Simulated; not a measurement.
**Run report: AlGaN2, single-point calculation**

AlGaN2 (Cm, 8 atoms in the cell), computed with DFT PBEsol, scalar-relativistic, plane waves, PAW, PAW set soft_1, no spin polarisation.

The structure derives from a Materials Project entry. Figures and captions count atoms from 1; the log counts them from 0 in places.

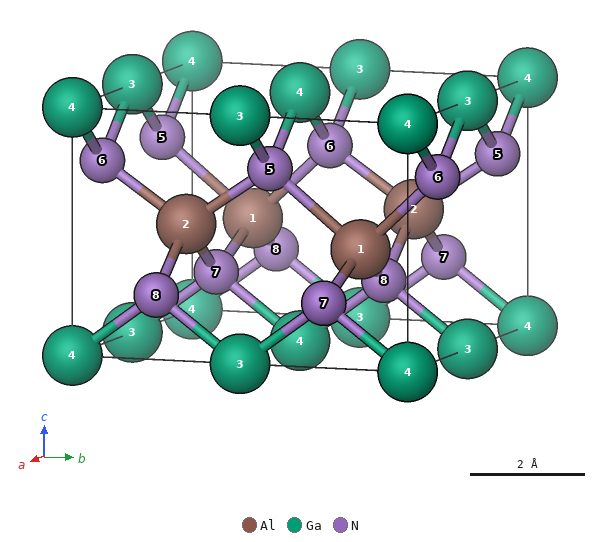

Figure 1. The structure as given in the input (ball-and-stick view of the cell 2 times as large as that of the calculation, set on its symmetry axes, seen slightly off an axis; atoms are numbered from 1 in the order of the input). An atom can appear more than once, as a periodic image.

### Results in brief

- outcome: converged
- space group (tolerance 0.01 Å): Cm (8)
- electrons treated: 52
- free energy: −10052.8190 eV
- Fermi energy: 9.547 eV
- gap on the k-point mesh: 1.98 eV
- pressure: 15.43 GPa
- largest force (length of the vector): 26.822 eV/Å
- hardware: 2 threads of Arm Neoverse N1, 98 GiB of memory available, shared host
- wall time: 27 s (CPU time 52 s)
- peak memory: 0.42 GiB

### Notes

Warnings of the run: the PAW datasets were made with another functional.

### Input
```yaml
crystal:
  lattice:
    - [0.0, 0.0, 4.4229814814]
    - [3.1426171979, 3.1426171979, 0.0]
    - [-3.1426171979, 3.1426171979, 0.0]
  atoms:
    - { symbol: Al, position: [0.4203026281, 0.4439161728, 0.0560838272] }
    - { symbol: Al, position: [0.5, 0.0, 0.5] }
    - { symbol: Ga, position: [0.0, 0.5, 0.5] }
    - { symbol: Ga, position: [0.0, 0.0, 0.0] }
    - { symbol: "N", position: [0.7396036575, 0.25, 0.75] }
    - { symbol: "N", position: [0.7396036575, 0.75, 0.25] }
    - { symbol: "N", position: [0.2603963425, 0.75, 0.75] }
    - { symbol: "N", position: [0.2603963425, 0.25, 0.25] }
basis:
  ecutwfc: 420
kpoints:
  mp_grid: { grid: [6, 6, 6] }
hamiltonian:
  xc: pbesol
  pseudopotentials: { kind: paw, paw: { folder: soft_1 } }
scf:
  occupations: { method: gaussian, width: 0.05 }
output:
  forces: true
  stress: true
  eigenvalues: true
  write_density: true
  write_potential: true
  elf: true
  volumetric_format: npy
```

Run as:
```bash
dft run input.yaml --threads 2 --pin off --max-ram 4096MiB --backend cpu --events-out ev --progress --plain --runs-dir out
```

### The program's output
```
Warning: [file] the record states the generating functional pbe (its physics header spells it `PBE`), which answers neither for hamiltonian.xc's functional nor for the pbesol family's — results may be inconsistent (PPs are generated against a specific XC)
Warning: [file] the record states the generating functional pbe (its physics header spells it `PBE`), which answers neither for hamiltonian.xc's functional nor for the pbesol family's — results may be inconsistent (PPs are generated against a specific XC)
Warning: [file] the record states the generating functional pbe (its physics header spells it `PBE`), which answers neither for hamiltonian.xc's functional nor for the pbesol family's — results may be inconsistent (PPs are generated against a specific XC)
Engine: dft, aarch64-unknown-linux-gnu
Pseudopotentials: kind: paw
Pseudopotential: Al, paw, valence charge 3, recommended cutoff 420 eV (normal), [file]
Pseudopotential: Ga, paw, valence charge 13, recommended cutoff 420 eV (normal), [file]
Pseudopotential: N, paw, valence charge 5, recommended cutoff 420 eV (normal), [file]
Functional definition: PBEsol
  exchange = pbesol_x
  correlation = pbesol_c
Crystal: 8 atoms, lattice volume = 87.363 Å³
Basis set: ecut = 420 eV, 1743 PW (Γ), exchange–correlation on 60×60×60 points (8 copies of the dense FFT grid, shifted against one another)
Bands: 34, of which v1, the nominal top of the filled ones, is band 26 counted from 1 (25 counted from 0)
Symmetry: 2 space group operations
Space group: Cm (ITA 8), of the structure as read, at distance tolerance 4.4e-5 Å
k-points: 68 of 216 (time reversal used)
Non-local potential: Al, projectors of the file, l = 0: 2, l = 1: 2, l = 2: 1
Non-local potential: Ga, projectors of the file, l = 0: 2, l = 1: 2, l = 2: 3, l = 3: 1
Non-local potential: N, projectors of the file, l = 0: 2, l = 1: 2, l = 2: 1
PAW form: soft (Blöchl's): semilocal exchange-correlation on the pseudo side does not see the compensation charge
PAW frozen core: Al, regenerated for the run's functional, and the local potential with it (the file was generated under x = pbe(κ = 0.804, μ = 0.2195149727645171), c = pbe(β = 0.06672455060314922))
PAW frozen core: Ga, regenerated for the run's functional, and the local potential with it (the file was generated under x = pbe(κ = 0.804, μ = 0.2195149727645171), c = pbe(β = 0.06672455060314922))
PAW frozen core: N, regenerated for the run's functional, and the local potential with it (the file was generated under x = pbe(κ = 0.804, μ = 0.2195149727645171), c = pbe(β = 0.06672455060314922))
PAW one-centre angular grid: Al, 110 points (default); XC on 64 Gauss nodes
PAW one-centre angular grid: Ga, 590 points (default); XC on 64 Gauss nodes
PAW one-centre angular grid: N, 110 points (default); XC on 64 Gauss nodes
Initial density: superposition of atomic densities (chi_scale 0.1, normalization cell, long waves kept (reshape's long-wave potential 0.05 eV rms))
Initial wavefunctions: pseudopotential atomic-orbital guess
Functional: x = pbesol(κ = 0.804, μ = 0.12345679012345678), c = pbesol(β = 0.046)
SCF iter   1: F=—  HF=-10057.573067 eV  |F-HF|=—  |Δ(HF+E_count)|=         —  Δρ=1.34e-1  dr2=1.49e1  ethr=3.10e-3  ⟨swp⟩=6.4  Hψ=10045  notcnv=0  defer=9
preconditioner: auto → Resta (q_TF=auto, 2.502 Å⁻¹)  ε∞=4.1  [insulator: Δε(μ)=2.898 eV  Ē_g=16.313 eV  σ=0.050 eV  W_gap=1.00  n_scr=26 (ndim 8)  ℏωp=28.6 eV  f_vac=0.000  D(μ)=0.00/eV (n_scr^D=0)  ε∞_Penn≈4.1]
SCF iter   2: F=—  HF=-10053.235737 eV  |F-HF|=—  |Δ(HF+E_count)|=    4.34e0  Δρ=4.93e-2  dr2=1.22e0  ethr=3.10e-3  ⟨swp⟩=3.0  Hψ=5342  notcnv=0  defer=179
SCF iter   3: F=—  HF=-10052.886722 eV  |F-HF|=—  |Δ(HF+E_count)|=   3.49e-1  Δρ=2.07e-2  dr2=2.54e-1  ethr=2.34e-3  ⟨swp⟩=2.0  Hψ=2857  notcnv=0  defer=179
SCF iter   4: F=—  HF=-10052.818472 eV  |F-HF|=—  |Δ(HF+E_count)|=   6.83e-2  Δρ=2.72e-3  dr2=5.41e-3  ethr=4.88e-4  ⟨swp⟩=2.9  Hψ=4174  notcnv=0  defer=179
SCF iter   5: F=—  HF=-10052.820165 eV  |F-HF|=—  |Δ(HF+E_count)|=   1.69e-3  Δρ=2.41e-3  dr2=2.45e-3  ethr=1.04e-5  ⟨swp⟩=2.0  Hψ=4261  notcnv=0  defer=179
SCF iter   6: F=—  HF=-10052.819050 eV  |F-HF|=—  |Δ(HF+E_count)|=   1.12e-3  Δρ=5.09e-4  dr2=1.43e-4  ethr=4.71e-6  ⟨swp⟩=2.5  Hψ=3924  notcnv=0  defer=179
SCF iter   7: F=—  HF=-10052.819058 eV  |F-HF|=—  |Δ(HF+E_count)|=   8.63e-6  Δρ=1.71e-4  dr2=2.67e-5  ethr=2.75e-7  ⟨swp⟩=2.0  Hψ=3732  notcnv=0  defer=179
SCF iter   8: F=—  HF=-10052.819047 eV  |F-HF|=—  |Δ(HF+E_count)|=   1.15e-5  Δρ=4.27e-5  dr2=1.29e-6  ethr=5.13e-8  ⟨swp⟩=2.9  Hψ=3993  notcnv=0  defer=179
SCF iter   9: F=—  HF=-10052.819047 eV  |F-HF|=—  |Δ(HF+E_count)|=   7.96e-7  Δρ=1.09e-5  dr2=1.08e-7  ethr=2.49e-9  ⟨swp⟩=2.5  Hψ=3704  notcnv=0  defer=179
SCF iter  10: F=-10052.819047 eV  HF=-10052.819047 eV  |F-HF|=1.21e-8  |Δ(HF+E_count)|=   1.30e-8  Δρ=4.57e-6  dr2=1.74e-8  ethr=1.92e-10  ⟨swp⟩=14.1  Hψ=14739  notcnv=0
SCF 1 converged in 10 iterations: F = -10052.819047 eV  dr2 = 1.74e-8
  greatest PAW one-centre occupation: 0.996 electrons in one spin orbital (limit 2), on the Ga atom at site 3 (counted from 0), in its partial waves of l = 2
```

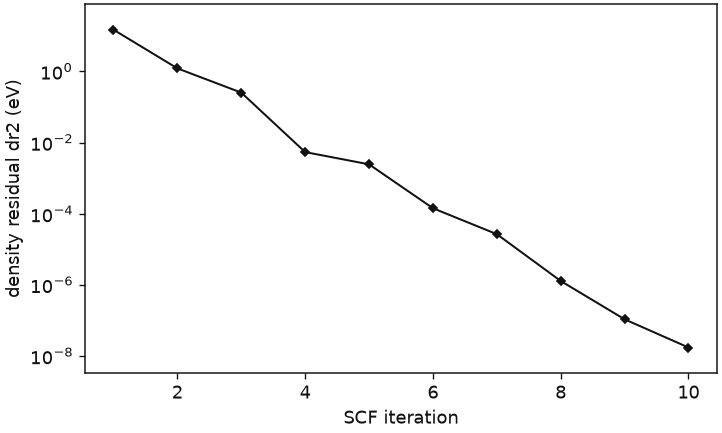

Figure 2. Convergence of the self-consistent field: density residual dr2 against the SCF iteration. The residual falls at every step.

```
SCF converged after 10 iterations
Free energy (F): -10052.819047 eV
Harris-Foulkes:  -10052.819047 eV  (|F-HF|=1.21e-8)
Internal energy: -10052.819047 eV  (E = F + TS)
E sigma→0 (E₀):  -10052.819047 eV
Fermi energy:    9.547346 eV
--- Per-component energies (eV) ---
  E_band       = -7.798992
  E_kinetic    = 797.305078
  E_local      = -3869.323908  (includes V_loc(G=0)·N_el)
  E_nonlocal   = -13.592087
  E_hartree    = 2237.303630
  E_xc         = -439.200848
  E_vxc        = -474.843600  (∫ρ·V_xc dr)
  E_paw        = -5322.841965  (= ΣΔE_a)
  E_vpaw       = -921.956104  (= ΣTr[D̂ρ^β])
  E_aug_tail   = 0.003021  (compensation charges beyond the density's cutoff)
  E_ewald      = -3444.348599
  E_core_change = 1.876632  (= ΣΔE_core)
  E_smearing   = -0.000000  (= −TS)
  E_closure    = -0.000000  (closes the sum)
  Σ components = -10052.819047   (vs F -10052.819047, Δ=0.00e0)
--- Forces (eV/Å), atoms counted from 1 ---
  atom   1  Al    22.53247428     0.00000000    14.55094994
  atom   2  Al    -1.36317940     0.00000000     0.84981768
  atom   3  Ga    -0.27805816     1.34017195    -1.52054699
  atom   4  Ga    -0.27805816    -1.34017195    -1.52054699
  atom   5  N     -0.47834468     0.43906813    -0.74031301
  atom   6  N     -0.47834468    -0.43906813    -0.74031301
  atom   7  N     -1.13556832     0.00000000    -0.12485673
  atom   8  N    -18.52084705     0.00000000   -10.75413822
  max |Σ_I F_I| component: 7.38e-5 eV/Å
--- Stress (GPa, compression-positive) ---
       37.027785       0.000000      22.848930
        0.000000      -0.865198      -0.000000
       22.848947      -0.000000      10.115508
  P = ⅓ Tr σ = 15.4260 GPa (154.260 kbar)
--- Band table (eV; the first three rows and the last of 68) ---
  k-point 0: bands = ["-7.7220", "-6.1127", "-5.7147", "-5.5995", "-4.8684", "-4.8621", "-4.8214", "-4.7963", "-4.6857", "-4.6716", "-4.6341", "-3.7905", "-3.1417", "-3.0255", "1.8382", "2.4497", "3.2639", "5.3814", "5.4992", "5.7240", "6.1367", "6.3622", "6.3671", "8.0928", "8.4620", "8.5565", "10.5382", "10.8403", "11.3459", "12.6877", "14.4187", "15.5431", "16.4517", "19.4479"]
  k-point 1: bands = ["-7.6444", "-6.1071", "-5.7157", "-5.6119", "-4.8681", "-4.8509", "-4.8214", "-4.7752", "-4.7074", "-4.6907", "-4.6443", "-3.8495", "-3.2287", "-3.0505", "2.0986", "2.5667", "3.4150", "5.1815", "5.2890", "5.6723", "5.8941", "6.2796", "6.3319", "7.6998", "8.1143", "8.3477", "11.1521", "11.3442", "11.9047", "13.1896", "14.7325", "15.9478", "16.7511", "18.9851"]
  k-point 2: bands = ["-7.4694", "-6.0876", "-5.7225", "-5.6484", "-4.8666", "-4.8234", "-4.7900", "-4.7716", "-4.7242", "-4.7144", "-4.6678", "-4.1644", "-3.3408", "-2.9670", "2.6157", "2.8738", "3.7613", "4.7197", "4.9368", "5.3002", "5.4279", "6.3874", "6.4745", "6.7846", "7.6905", "7.9655", "12.1068", "12.4509", "13.1976", "14.3173", "15.3843", "16.6672", "17.5317", "18.1435"]
  k-point 67: bands = ["-7.2106", "-5.8980", "-5.8516", "-5.6366", "-4.8556", "-4.8149", "-4.7392", "-4.7144", "-4.7140", "-4.6958", "-4.3323", "-3.8162", "-3.5619", "-3.2771", "0.9134", "1.3177", "1.6512", "2.7711", "6.3184", "6.7529", "6.7562", "7.5619", "7.8302", "7.9756", "8.3254", "8.4107", "12.9159", "13.4022", "14.2464", "14.6953", "16.6562", "16.8415", "17.1976", "17.8065"]
```

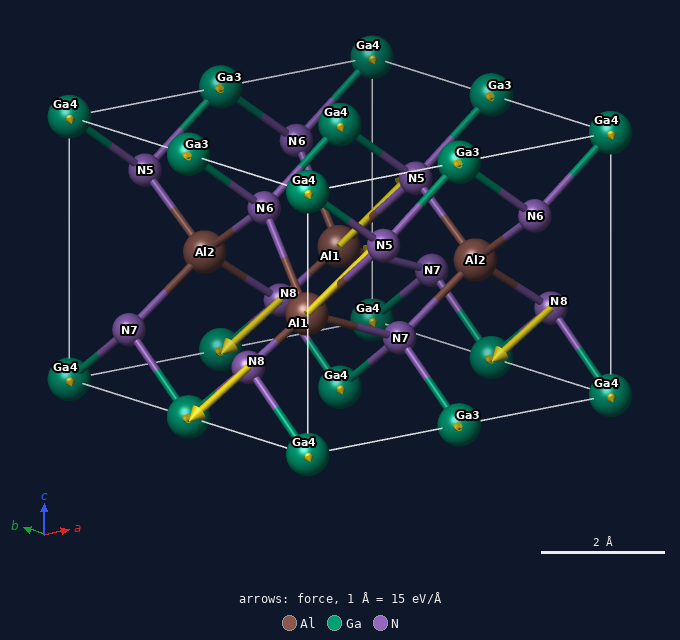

Figure 3. Forces on the atoms as yellow arrows (ball-and-stick view of the cell 2 times as large as that of the calculation, set on its symmetry axes, seen at an oblique angle; atoms are numbered from 1 in the order of the input); the smallest are left out. The largest act on Al1 (26.82 eV/Å); N8 (21.42 eV/Å). The geometry is not a stationary point of this energy.

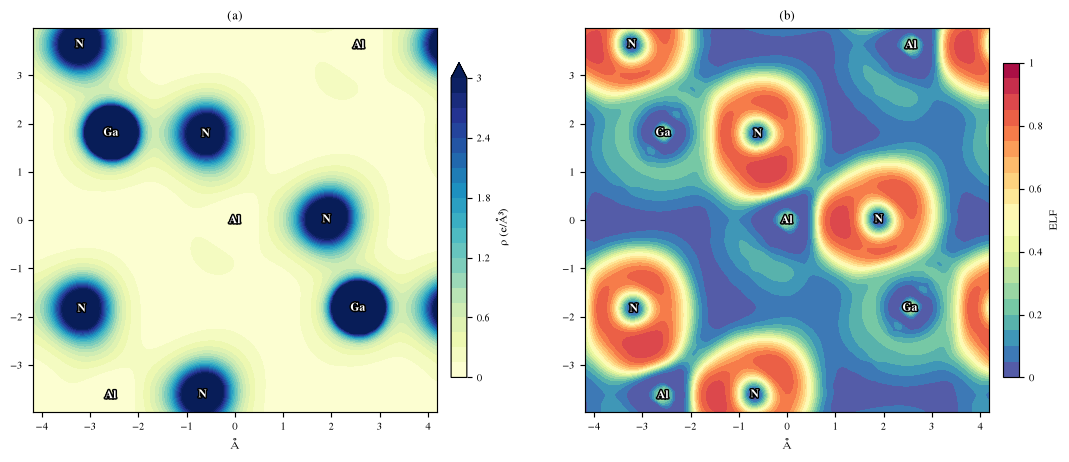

Figure 4. (a) valence charge density (pseudo); (b) ELF on the (111) plane of the conventional cell. The section cuts through Al, Ga and N sites. Ga–N (1.95 Å): ρ at the midpoint is about 0.71 e/Å³; the ELF is about 0.40 at the midpoint. Away from the nuclei the density in this plane falls to 0.03 e/Å³ at its lowest. The fields are those of the smooth PAW valence density.

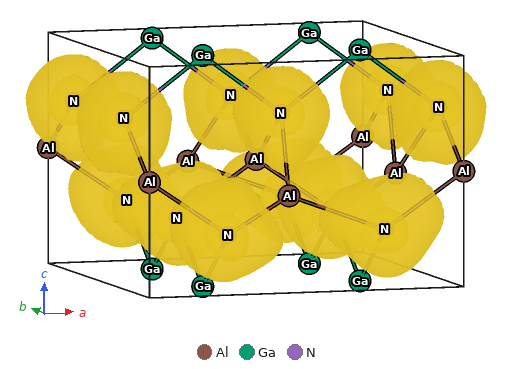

Figure 5. Isosurface of the ELF at 0.7 (yellow), seen slightly off an axis. Core shells and regions of very low density are left out. Sticks mark near contacts. The outline is the cell set on symmetry axes. Along the contacts the grid gives the following. Al–N (1.41 Å): the ELF is about 0.85 at the midpoint. Ga–N (1.95 Å): the ELF is about 0.45 at the midpoint.
